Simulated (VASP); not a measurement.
# Gap, carriers and strain in TlCl, part 5 of 8

Aim: the gap of TlCl, the masses at its band edges and their response to strain. The start is a computed cell from the Materials Project.

VASP 6.6.1, plane waves and PAW; the level of theory is named at each step.

So far, least gap on mesh and path (eV): step 3 (bands on a dense mesh, LDA) 2.14; step 5 (bands with spin-orbit coupling, LDA, spin-orbit coupling) 1.99.

## (7) Dielectric tensor, Born charges and zone-centre modes (continued)

Level of this step: LDA; plane waves and PAW (Tl_d, Cl) (VASP).

Lines of the infrared spectrum (strongest = 100):

```csv
position (cm⁻¹),lines merged,"squared mode dipole, relative"
48,3,100
```

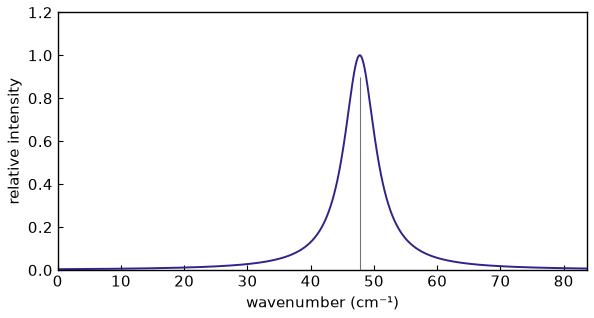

The infrared spectrum, broadened with Lorentzians of width 6 cm⁻¹; bars mark the lines.

Transverse limit, no LO-TO splitting. The modes at Γ (shares of kinetic energy by element, %):

```csv
mode,frequency (cm⁻¹),symmetry,IR,Tl %,Cl %
1,-1.4,acoustic,9.7e-5,83,17
2,-1.4,acoustic,9.7e-5,83,17
3,-1.4,acoustic,9.7e-5,83,17
4,47.8,T1u,0.11,17,83
5,47.8,T1u,0.11,17,83
6,47.8,T1u,0.11,17,83
```

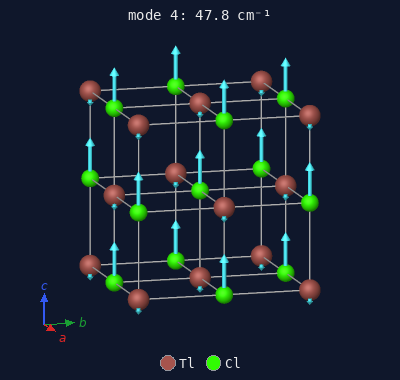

Displacement patterns of mode 4 at Γ; arrows are exaggerated. Some periodic images of atoms are drawn too.

## (8) Bands on the mesh of the strain series

The unstrained gap is taken on the mesh of the strained cells, so that mesh errors cancel.

INCAR

```
SYSTEM = TlCl
PREC = Accurate
ENCUT = 400
EDIFF = 1E-06
NELM = 100
ISMEAR = 0
SIGMA = 0.02
LREAL = .FALSE.
ALGO = Normal
GGA = CA
NBANDS = 22
LORBIT = 11
LWAVE = .FALSE.
LCHARG = .FALSE.
KPAR = 4
ISIF = 2
```

POSCAR

```
TlCl
1.0
    0.0000000000      3.2195510000      3.2195510000
    3.2195510000      0.0000000000      3.2195510000
    3.2195510000      3.2195510000      0.0000000000
Tl Cl
1 1
Direct
    0.0000000000      0.0000000000      0.0000000000
    0.5000000000      0.5000000000      0.5000000000
```

KPOINTS

```
Automatic mesh
0
Gamma
8 8 8
0 0 0
```

KPOINTS_OPT

```
Line mode
16
Line-mode
Reciprocal
  0.00000000   0.00000000   0.00000000 GAMMA
  0.50000000   0.00000000   0.50000000 X

  0.50000000   0.00000000   0.50000000 X
  0.50000000   0.25000000   0.75000000 W

  0.50000000   0.25000000   0.75000000 W
  0.37500000   0.37500000   0.75000000 K

  0.37500000   0.37500000   0.75000000 K
  0.00000000   0.00000000   0.00000000 GAMMA

  0.00000000   0.00000000   0.00000000 GAMMA
  0.50000000   0.50000000   0.50000000 L

  0.50000000   0.50000000   0.50000000 L
  0.62500000   0.25000000   0.62500000 U

  0.62500000   0.25000000   0.62500000 U
  0.50000000   0.25000000   0.75000000 W

  0.50000000   0.25000000   0.75000000 W
  0.50000000   0.50000000   0.50000000 L

  0.50000000   0.50000000   0.50000000 L
  0.37500000   0.37500000   0.75000000 K

  0.62500000   0.25000000   0.62500000 U
  0.50000000   0.00000000   0.50000000 X
```

PAW data sets: Tl_d and Cl (LDA family, release 64).

Run with:

```
$ mpirun -np 4 vasp_std
```

The log of the run:

```text
[... set-up lines as in an earlier step ...]
 entering main loop
       N       E                     dE             d eps       ncg     rms          rms(c)
DAV:   1     0.882118466666E+02    0.88212E+02   -0.80613E+03  1316   0.630E+02
DAV:   2    -0.370777239615E+01   -0.91920E+02   -0.88915E+02  1524   0.177E+02
DAV:   3    -0.721410674627E+01   -0.35063E+01   -0.34912E+01  1566   0.295E+01
DAV:   4    -0.724213041792E+01   -0.28024E-01   -0.28021E-01  1494   0.307E+00
DAV:   5    -0.724255696305E+01   -0.42655E-03   -0.42654E-03  1598   0.368E-01    0.326E+00
DAV:   6    -0.691712714965E+01    0.32543E+00   -0.52555E-01  1440   0.306E+00    0.197E+00
DAV:   7    -0.689827797947E+01    0.18849E-01   -0.96319E-02  1510   0.107E+00    0.122E+00
DAV:   8    -0.689549258246E+01    0.27854E-02   -0.21868E-02  1480   0.715E-01    0.442E-01
DAV:   9    -0.689433120211E+01    0.11614E-02   -0.18539E-03  1474   0.179E-01    0.218E-01
DAV:  10    -0.689426566102E+01    0.65541E-04   -0.60932E-04  1494   0.977E-02    0.148E-02
DAV:  11    -0.689426624095E+01   -0.57993E-06   -0.33633E-05  1568   0.228E-02    0.261E-02
DAV:  12    -0.689426609697E+01    0.14399E-06   -0.21762E-06  1460   0.672E-03
   1 F= -.68942661E+01 E0= -.68942661E+01  d E =-.124766E-28
 Start KPOINTS_OPT (optional k-point list driver)
k-point batch [1-29\160]
       N       E                     dE             ncg
DAV:   1    -0.821201021940E+03   -0.12994E+05     1332
DAV:   2    -0.335090805809E+04   -0.25297E+04     1554
DAV:   3    -0.344730927624E+04   -0.96401E+02     1588
DAV:   4    -0.344809869525E+04   -0.78942E+00     1452
DAV:   5    -0.344811078606E+04   -0.12091E-01     1614
DAV:   6    -0.344811103425E+04   -0.24819E-03     1532
DAV:   7    -0.344811104035E+04   -0.61032E-05     1646
DAV:   8    -0.344811104049E+04   -0.13808E-06     1040
[...]
k-point batch [146-160\160]
       N       E                     dE             ncg
DAV:   1     0.714600605709E+04   -0.91353E+04      692
DAV:   2     0.581502215688E+04   -0.13310E+04      796
DAV:   3     0.576631142354E+04   -0.48711E+02      830
DAV:   4     0.576593004065E+04   -0.38138E+00      726
DAV:   5     0.576592422543E+04   -0.58152E-02      926
DAV:   6     0.576592412074E+04   -0.10469E-03      780
DAV:   7     0.576592411800E+04   -0.27421E-05      928
DAV:   8     0.576592411793E+04   -0.65782E-07      492
```

Elapsed: 22 s, on 4 MPI ranks of Intel Xeon 6975P-C (Granite Rapids), shared host; peak memory 0.7 GiB.

From OUTCAR (step 8):

```text
   k-points           NKPTS =     29   k-points in BZ     NKDIM =     29   number of bands    NBANDS=     22

   NELECT =      20.0000    total number of electrons

 E-fermi :   1.4899

 k-point     1 :       0.0000    0.0000    0.0000
  band No.  band energies     occupation
    ...
      6      -8.4119      2.00000
      7      -2.8004      2.00000
      8      -0.4933      2.00000
      9      -0.4933      2.00000
     10      -0.4933      2.00000
     11       8.0752      0.00000
     12       8.0752      0.00000
     13       8.0752      0.00000
     14      10.0625      0.00000
     15      10.0625      0.00000
    ...

  Total       -1.0716690     -1.0716690     -1.0716690      0.0000000      0.0000000      0.0000000
  in kB      -25.7249962    -25.7249962    -25.7249962      0.0000000      0.0000000      0.0000000
  external PRESSURE =     -25.7249962 kB  Pullay stress =       0.0000000 kB

 POSITION                                       TOTAL-FORCE (eV/Angst)
 -----------------------------------------------------------------------------------
      0.00000      0.00000      0.00000         0.000000      0.000000     -0.000000
      3.21955      3.21955      3.21955        -0.000000     -0.000000      0.000000
 -----------------------------------------------------------------------------------
    total drift:                                0.000000      0.000000      0.000000

  FREE ENERGIE OF THE ION-ELECTRON SYSTEM (eV)
  ---------------------------------------------------
  free  energy   TOTEN  =        -6.8942660970 eV

  energy  without entropy=       -6.8942660970  energy(sigma->0) =       -6.89426610

[... 8 parts as in an earlier step ...]

[... 8 further parts left out ...]
```

Numbers from this step:

```yaml
electronic_steps: 12
bands: 22
irreducible_k_points: 29
free_energy_toten: -6.894 eV
fermi_energy: 1.490 eV
pressure: -2.572 GPa
least_gap_on_mesh_and_path: 2.143 eV
least_direct_gap_on_mesh_and_path: 2.143 eV
```

The electronic bands at the labelled points (eV, zero at the valence-band top; v1 is the highest filled band, c1 the lowest empty one):

```csv
point,v4,v3,v2,v1,c1,c2,c3,c4
Γ,-4.14,-1.83,-1.83,-1.83,6.74,6.74,6.74,8.72
X,-3.63,-3.12,-2.31,-2.31,4.80,6.05,6.05,6.21
W,-4.24,-2.72,-2.72,-0.93,4.19,4.84,4.84,9.58
K,-4.32,-2.89,-2.07,-1.37,4.16,4.77,5.40,7.96
Γ,-4.14,-1.83,-1.83,-1.83,6.74,6.74,6.74,8.72
L,-5.11,-1.66,-1.66,0.00,2.14,4.58,4.58,9.07
U,-4.32,-2.89,-2.07,-1.37,4.16,4.77,5.40,7.96
W,-4.24,-2.72,-2.72,-0.93,4.19,4.84,4.84,9.58
L,-5.11,-1.66,-1.66,0.00,2.14,4.58,4.58,9.07
K,-4.32,-2.89,-2.07,-1.37,4.16,4.77,5.40,7.96
jump to U,-4.32,-2.89,-2.07,-1.37,4.16,4.77,5.40,7.96
X,-3.63,-3.12,-2.31,-2.31,4.80,6.05,6.05,6.21
```

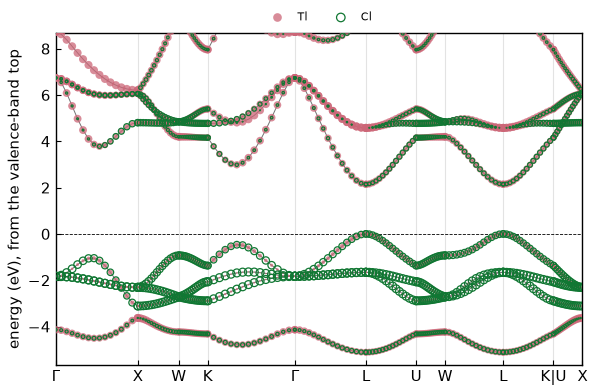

Electronic bands along the path; dots are coloured as in the legend, and their area grows with the weight.

On this path the gap is direct, 2.14 eV, with the valence top at L and the conduction bottom at L.

## (9) Strained cell, atoms relaxed, strain hydrostatic -0.5 %

Strain can move atoms inside the cell where symmetry leaves them free, so a relaxation comes before the gap is read.

Edit INCAR of step 8 so:

```diff
@@ -10,3 +10,3 @@
 GGA = CA
-NBANDS = 22
+NBANDS = 16
 LORBIT = 11
@@ -15,2 +15,5 @@
 KPAR = 4
+IBRION = 2
+NSW = 30
 ISIF = 2
+EDIFFG = -0.003
```

POSCAR

```
TlCl
1.0
    0.0000000000      3.2034532450      3.2034532450
    3.2034532450      0.0000000000      3.2034532450
    3.2034532450      3.2034532450      0.0000000000
Tl Cl
1 1
Direct
    0.0000000000      0.0000000000      0.0000000000
    0.5000000000      0.5000000000      0.5000000000
```

KPOINTS is that of step 8.

Run with:

```
$ mpirun -np 4 vasp_std
```

The log of the run:

```text
[... set-up lines as in an earlier step ...]
 entering main loop
       N       E                     dE             d eps       ncg     rms          rms(c)
DAV:   1     0.812743871738E+02    0.81274E+02   -0.84895E+03   968   0.865E+02
DAV:   2    -0.418485017855E+01   -0.85459E+02   -0.83808E+02  1184   0.202E+02
DAV:   3    -0.722363264766E+01   -0.30388E+01   -0.30349E+01  1128   0.357E+01
DAV:   4    -0.724557103825E+01   -0.21938E-01   -0.21937E-01  1280   0.355E+00
DAV:   5    -0.724591949126E+01   -0.34845E-03   -0.34845E-03  1176   0.405E-01    0.336E+00
DAV:   6    -0.693077396477E+01    0.31515E+00   -0.73213E-01  1104   0.417E+00    0.212E+00
DAV:   7    -0.691230755376E+01    0.18466E-01   -0.10574E-01  1136   0.142E+00    0.117E+00
DAV:   8    -0.690939072849E+01    0.29168E-02   -0.16220E-02  1112   0.837E-01    0.226E-01
DAV:   9    -0.690887253029E+01    0.51820E-03   -0.26658E-03  1144   0.252E-01    0.866E-02
DAV:  10    -0.690897964408E+01   -0.10711E-03   -0.26603E-04  1176   0.853E-02    0.243E-02
DAV:  11    -0.690896086255E+01    0.18782E-04   -0.13924E-04  1088   0.536E-02    0.113E-02
DAV:  12    -0.690896078024E+01    0.82304E-07   -0.92949E-06  1160   0.180E-02
   1 F= -.69089608E+01 E0= -.69089608E+01  d E =-.690896E+01
 curvature:   0.00 expect dE= 0.000E+00 dE for cont linesearch  0.000E+00
 trial: gam= 0.00000 g(F)=  0.214E-60 g(S)=  0.000E+00 ort = 0.000E+00 (trialstep = 0.100E+01)
 search vector abs. value=  0.100E-09
 reached required accuracy - stopping structural energy minimisation
```

It took 5.6 s on 4 MPI ranks; peak memory 0.59 GiB.

From OUTCAR (step 9):

```text
   ENCUT  =  400.0 eV  29.40 Ry    5.42 a.u.   7.39  7.39  7.39*2*pi/ulx,y,z

   NELECT =      20.0000    total number of electrons

 E-fermi :   1.6465

 k-point     1 :       0.0000    0.0000    0.0000
  band No.  band energies     occupation
    ...
      6      -8.2827      2.00000
      7      -2.6761      2.00000
      8      -0.4129      2.00000
      9      -0.4129      2.00000
     10      -0.4129      2.00000
     11       8.2668      0.00000
     12       8.2668      0.00000
     13       8.2668      0.00000
     14      10.1920      0.00000
     15      10.1920      0.00000
    ...

  Total       -0.9536678     -0.9536678     -0.9536678     -0.0000000     -0.0000000      0.0000000
  in kB      -23.2392719    -23.2392719    -23.2392719     -0.0000000     -0.0000000      0.0000000
  external PRESSURE =     -23.2392719 kB  Pullay stress =       0.0000000 kB

 POSITION                                       TOTAL-FORCE (eV/Angst)
 -----------------------------------------------------------------------------------
      0.00000      0.00000      0.00000         0.000000      0.000000     -0.000000
      3.20345      3.20345      3.20345        -0.000000     -0.000000      0.000000
 -----------------------------------------------------------------------------------
    total drift:                                0.000000      0.000000      0.000000

  FREE ENERGIE OF THE ION-ELECTRON SYSTEM (eV)
  ---------------------------------------------------
  free  energy   TOTEN  =        -6.9089607802 eV

  energy  without entropy=       -6.9089607802  energy(sigma->0) =       -6.90896078

[... 5 parts as in an earlier step ...]

[... 12 further parts left out ...]
```

CONTCAR:

```
TlCl
   1.00000000000000
     0.0000000000000000    3.2034532449999999    3.2034532449999999
     3.2034532449999999    0.0000000000000000    3.2034532449999999
     3.2034532449999999    3.2034532449999999    0.0000000000000000
  Tl              Cl
     1     1
Direct
     0.0000000000000000    0.0000000000000000    0.0000000000000000
     0.5000000000000000    0.5000000000000000    0.5000000000000000
```

The forces vanish from the start, and no atom moves.

This step gave:

| Quantity | Value |
| --- | --- |
| bands | 16 |
| free energy (TOTEN) | -6.909 eV |
| Fermi energy | 1.647 eV |
| pressure | -2.324 GPa |
| gap on the k-mesh | 2.091 eV |
| least direct gap on the k-mesh | 2.091 eV |

## (10) Bands of the strained cell, strain hydrostatic -0.5 %

The gap is read at the strained, relaxed geometry.

Edit INCAR of step 9 so:

```diff
@@ -10,3 +10,3 @@
 GGA = CA
-NBANDS = 16
+NBANDS = 22
 LORBIT = 11
@@ -15,5 +15,2 @@
 KPAR = 4
-IBRION = 2
-NSW = 30
 ISIF = 2
-EDIFFG = -0.003
```

POSCAR is that of step 9.

KPOINTS is that of step 9.

KPOINTS_OPT is that of step 8.

Run with:

```
$ mpirun -np 4 vasp_std
```

The log of the run:

```text
[... set-up lines as in an earlier step ...]
 entering main loop
       N       E                     dE             d eps       ncg     rms          rms(c)
DAV:   1     0.886508047124E+02    0.88651E+02   -0.82875E+03  1332   0.637E+02
DAV:   2    -0.327994276164E+01   -0.91931E+02   -0.88163E+02  1554   0.175E+02
DAV:   3    -0.721347669731E+01   -0.39335E+01   -0.39164E+01  1564   0.310E+01
DAV:   4    -0.724544587914E+01   -0.31969E-01   -0.31966E-01  1486   0.326E+00
DAV:   5    -0.724591794363E+01   -0.47206E-03   -0.47206E-03  1582   0.389E-01    0.336E+00
DAV:   6    -0.693062185210E+01    0.31530E+00   -0.50839E-01  1434   0.303E+00    0.203E+00
DAV:   7    -0.691272455070E+01    0.17897E-01   -0.93191E-02  1540   0.106E+00    0.123E+00
DAV:   8    -0.691009255762E+01    0.26320E-02   -0.20573E-02  1468   0.697E-01    0.425E-01
DAV:   9    -0.690900695152E+01    0.10856E-02   -0.17710E-03  1504   0.177E-01    0.205E-01
DAV:  10    -0.690896282645E+01    0.44125E-04   -0.47818E-04  1518   0.877E-02    0.143E-02
DAV:  11    -0.690896098187E+01    0.18446E-05   -0.43490E-05  1594   0.253E-02    0.244E-02
DAV:  12    -0.690896093506E+01    0.46818E-07   -0.29328E-06  1454   0.761E-03
   1 F= -.69089609E+01 E0= -.69089609E+01  d E =-.951003E-25
 Start KPOINTS_OPT (optional k-point list driver)
k-point batch [1-29\160]
       N       E                     dE             ncg
DAV:   1    -0.736141861571E+03   -0.12680E+05     1332
DAV:   2    -0.329538415982E+04   -0.25592E+04     1536
DAV:   3    -0.338586947645E+04   -0.90485E+02     1610
DAV:   4    -0.338658144894E+04   -0.71197E+00     1434
DAV:   5    -0.338659262550E+04   -0.11177E-01     1650
DAV:   6    -0.338659285786E+04   -0.23235E-03     1538
DAV:   7    -0.338659286362E+04   -0.57682E-05     1620
DAV:   8    -0.338659286376E+04   -0.13578E-06     1042
[...]
k-point batch [146-160\160]
       N       E                     dE             ncg
DAV:   1     0.725517194458E+04   -0.89892E+04      692
DAV:   2     0.600396585105E+04   -0.12512E+04      786
DAV:   3     0.595936655402E+04   -0.44599E+02      822
DAV:   4     0.595900367694E+04   -0.36288E+00      758
DAV:   5     0.595899818022E+04   -0.54967E-02      886
DAV:   6     0.595899807060E+04   -0.10962E-03      760
DAV:   7     0.595899806769E+04   -0.29034E-05      902
DAV:   8     0.595899806762E+04   -0.69024E-07      552
```

The job ended after 25 s (4 MPI ranks; peak memory 0.72 GiB; 94 s of CPU time).

From OUTCAR (step 10):

```text
   NELECT =      20.0000    total number of electrons

 E-fermi :   1.6374

 k-point     1 :       0.0000    0.0000    0.0000
  band No.  band energies     occupation
    ...
      6      -8.2828      2.00000
      7      -2.6761      2.00000
      8      -0.4131      2.00000
      9      -0.4131      2.00000
     10      -0.4131      2.00000
     11       8.2668      0.00000
     12       8.2668      0.00000
     13       8.2668      0.00000
     14      10.1919      0.00000
     15      10.1919      0.00000
    ...

  Total       -0.9525566     -0.9525566     -0.9525566      0.0000000     -0.0000000     -0.0000000
  in kB      -23.2121956    -23.2121956    -23.2121956      0.0000000     -0.0000000     -0.0000000
  external PRESSURE =     -23.2121956 kB  Pullay stress =       0.0000000 kB

 POSITION                                       TOTAL-FORCE (eV/Angst)
 -----------------------------------------------------------------------------------
      0.00000      0.00000      0.00000        -0.000000     -0.000000      0.000000
      3.20345      3.20345      3.20345         0.000000      0.000000     -0.000000
 -----------------------------------------------------------------------------------
    total drift:                                0.000000      0.000000      0.000000

  FREE ENERGIE OF THE ION-ELECTRON SYSTEM (eV)
  ---------------------------------------------------
  free  energy   TOTEN  =        -6.9089609351 eV

  energy  without entropy=       -6.9089609351  energy(sigma->0) =       -6.90896094

[... 9 parts as in an earlier step ...]

[... 8 further parts left out ...]
```

Numbers from this step:

```
bands                             : 22
Fermi energy                      : 1.637 eV
pressure                          : -2.321 GPa
least gap on mesh and path        : 2.091 eV
least direct gap on mesh and path : 2.091 eV
```

Electronic bands along the path, in eV, zero at the valence-band top; v1 is the highest filled band, c1 the lowest empty one:

```csv
point,v4,v3,v2,v1,c1,c2,c3,c4
Γ,-4.17,-1.91,-1.91,-1.91,6.77,6.77,6.77,8.69
X,-3.66,-3.23,-2.40,-2.40,4.81,6.08,6.08,6.15
W,-4.30,-2.82,-2.82,-0.96,4.17,4.83,4.83,9.58
K,-4.39,-3.00,-2.15,-1.42,4.14,4.77,5.40,7.94
Γ,-4.17,-1.91,-1.91,-1.91,6.77,6.77,6.77,8.69
L,-5.20,-1.73,-1.73,0.00,2.09,4.55,4.55,9.08
U,-4.39,-3.00,-2.15,-1.42,4.14,4.77,5.40,7.94
W,-4.30,-2.82,-2.82,-0.96,4.17,4.83,4.83,9.58
L,-5.20,-1.73,-1.73,0.00,2.09,4.55,4.55,9.08
K,-4.39,-3.00,-2.15,-1.42,4.14,4.77,5.40,7.94
jump to U,-4.39,-3.00,-2.15,-1.42,4.14,4.77,5.40,7.94
X,-3.66,-3.23,-2.40,-2.40,4.81,6.08,6.08,6.15
```

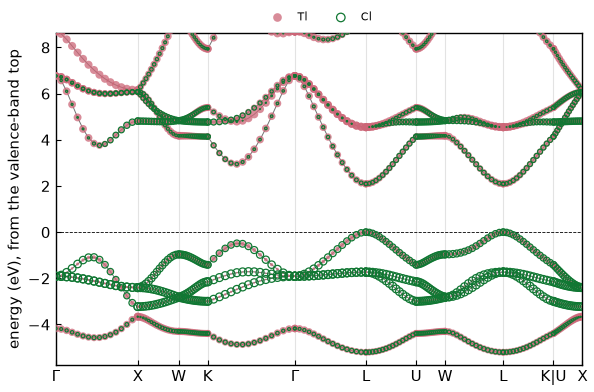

Electronic bands along the path; dots are coloured as in the legend, and their area grows with the weight.

For the least gap on mesh and path, step 8 gave 2.14 eV; this run, with strain hydrostatic -0.5 %, gives 2.09 eV.

## (11) Strained cell, atoms relaxed, strain hydrostatic 0.5 %

Edit INCAR of step 10 so:

```diff
@@ -10,3 +10,3 @@
 GGA = CA
-NBANDS = 22
+NBANDS = 16
 LORBIT = 11
@@ -15,2 +15,5 @@
 KPAR = 4
+IBRION = 2
+NSW = 30
 ISIF = 2
+EDIFFG = -0.003
```

POSCAR

```
TlCl
1.0
    0.0000000000      3.2356487550      3.2356487550
    3.2356487550      0.0000000000      3.2356487550
    3.2356487550      3.2356487550      0.0000000000
Tl Cl
1 1
Direct
    0.0000000000      0.0000000000      0.0000000000
    0.5000000000      0.5000000000      0.5000000000
```

KPOINTS is that of step 10.

Run with:

```
$ mpirun -np 4 vasp_std
```

The log of the run:

```text
[... set-up lines as in an earlier step ...]
 entering main loop
       N       E                     dE             d eps       ncg     rms          rms(c)
DAV:   1     0.775510082974E+02    0.77551E+02   -0.86260E+03   992   0.866E+02
DAV:   2    -0.422264374365E+01   -0.81774E+02   -0.80059E+02  1168   0.198E+02
DAV:   3    -0.721601395981E+01   -0.29934E+01   -0.29882E+01  1080   0.350E+01
DAV:   4    -0.723757264606E+01   -0.21559E-01   -0.21557E-01  1312   0.347E+00
[...]
DAV:  10    -0.687799140054E+01   -0.11938E-03   -0.27671E-04  1136   0.873E-02    0.226E-02
DAV:  11    -0.687797290568E+01    0.18495E-04   -0.13537E-04  1112   0.516E-02    0.112E-02
DAV:  12    -0.687797304573E+01   -0.14005E-06   -0.87831E-06  1168   0.172E-02
   1 F= -.68779730E+01 E0= -.68779730E+01  d E =-.687797E+01
[...]
reached required accuracy - stopping structural energy minimisation
```

Elapsed: 6 s, on 4 MPI ranks; peak memory 0.57 GiB; 19 s of CPU time.

OUTCAR, selected parts (step 11):

```text
  Total       -1.1828218     -1.1828218     -1.1828218      0.0000000      0.0000000     -0.0000000
  in kB      -27.9715031    -27.9715031    -27.9715031      0.0000000      0.0000000     -0.0000000
  external PRESSURE =     -27.9715031 kB  Pullay stress =       0.0000000 kB

 POSITION                                       TOTAL-FORCE (eV/Angst)
 -----------------------------------------------------------------------------------
      0.00000      0.00000      0.00000         0.000000      0.000000      0.000000
      3.23565      3.23565      3.23565        -0.000000     -0.000000     -0.000000
 -----------------------------------------------------------------------------------
    total drift:                                0.000000      0.000000      0.000000

  FREE ENERGIE OF THE ION-ELECTRON SYSTEM (eV)
  ---------------------------------------------------
  free  energy   TOTEN  =        -6.8779730457 eV

  energy  without entropy=       -6.8779730457  energy(sigma->0) =       -6.87797305

[... 2 parts as in an earlier step ...]

[... 2 further parts left out ...]
[key lines of the parts left out:]
E-fermi :   1.3145
```

The forces vanish from the start, and no atom moves.

(Continued in part 6 of 8.)

[Lines on the potential files, build, host, timing and source positions are cut from VASP's logs without a mark.]

[Logs are printed without paths, hosts, clocks, repeated set-up lines and the standing remarks that a program may print on its own settings, such as how far it seeks lower states.]

[Hosts, paths, dates, database ids (printed as entryN), source tags and the programs' standing remarks are cut or masked in the printed files.]

[In band tables of VASP the shares of atoms and orbitals are scaled to a sum of 1 inside the atoms' spheres.]
